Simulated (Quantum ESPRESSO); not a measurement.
## RbFeF3: energy over the lowest, no spin polarisation against volume, fitted and tested on a withheld row

System: RbFeF3, 1 Rb, 1 Fe and 3 F in the cell, space group Pm-3m. From the study “How volume moves the moments of RbFeF3”.

Method: PBEsol with U = 4.5 eV on Fe d; plane waves with GBRV 1.5 PBEsol potentials (Quantum ESPRESSO 7.5). Settings shared by all rows: cutoff 544.23 eV, fermi-dirac occupations, smearing width 0.1 eV.

Results; the value marked ? is withheld:

| volume (factor) | energy over the lowest, no spin polarisation (meV an atom) |
| --- | --- |
| 0.8 | 221.5 |
| 0.86 | 200.8 |
| 0.92 | 215.8 |
| 0.96 | 239.5 |
| 1 | ? |
| 1.05 | 319.3 |
| 1.1 | 373.9 |
| 1.16 | 445.4 |

Q: Fit the rows given and predict the energy over the lowest, no spin polarisation at volume = 1 factor.

**Law.** Energy against volume follows the Birch–Murnaghan form, which is a polynomial in the Eulerian strain: third order, a cubic in t = (V/1)^(−2/3) − 1. In symbols, E = c0 + c1 t + c2 t² + c3 t³, with energy over the lowest, no spin polarisation in meV an atom.

**Fit.** Least squares on 7 rows gives c0 = 271.248, c1 = -1314.62, c2 = 5886.41 and c3 = 2342.06.

| volume (factor) | t | computed | fit | computed − fit |
| --- | --- | --- | --- | --- |
| 0.8 | 0.1604 | 221.5 | 221.49 | 0.01 |
| 0.86 | 0.10578 | 200.8 | 200.83 | -0.03 |
| 0.92 | 0.057162 | 215.8 | 215.77 | 0.03 |
| 0.96 | 0.027588 | 239.5 | 239.51 | -0.01 |
| 1.05 | -0.032003 | 319.3 | 319.27 | 0.03 |
| 1.1 | -0.061564 | 373.9 | 373.94 | -0.04 |
| 1.16 | -0.094209 | 445.4 | 445.38 | 0.02 |

The slope vanishes at t = 0.1051, so the minimum lies at V = 1 × (1 + t)^(−3/2) = 0.8608. That is the minimum of this magnetic state alone.

**Prediction.** At volume = 1 factor, t = 0, so the law predicts 271.25 meV an atom. The computed value is 271.2 meV an atom, within one unit of its last digit of the prediction. The row lies between fitted rows, so this is an interpolation. The miss is of the size of the rounding of the printed values.

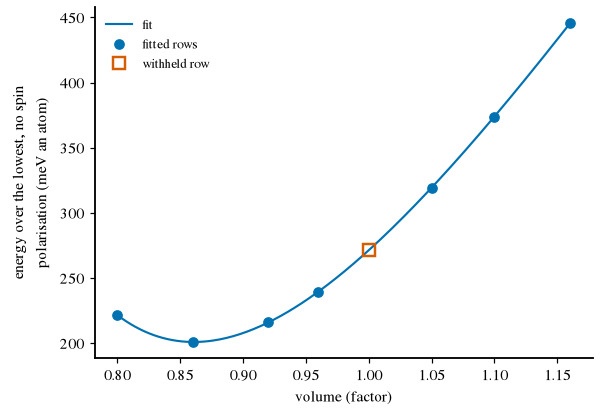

The rows, the fitted law and the withheld row.

Wall times in the study that this comes from, which may hold more runs than are used here (Quantum ESPRESSO's pw.x, SCF, RbFeF3, cutoff 544.2 eV), all on 4 MPI ranks of Arm Neoverse V2, shared host:

| level | atoms | k-mesh | runs | wall time |
| --- | --- | --- | --- | --- |
| PBEsol+U, spin-polarised | 5 | 6×6×6 | 8 | 13 to 21 s each |
| PBEsol+U, spin-polarised | 10 | 3×6×6 | 8 | 51 to 83 s each |
| PBEsol+U | 5 | 6×6×6 | 8 | 6.4 to 11 s each |

[Hosts, paths, dates, database ids (printed as entryN), source tags and the programs' standing remarks are cut or masked in the printed files.]

[Where a cell is said to come from a database of computed structures, the database is the Materials Project.]
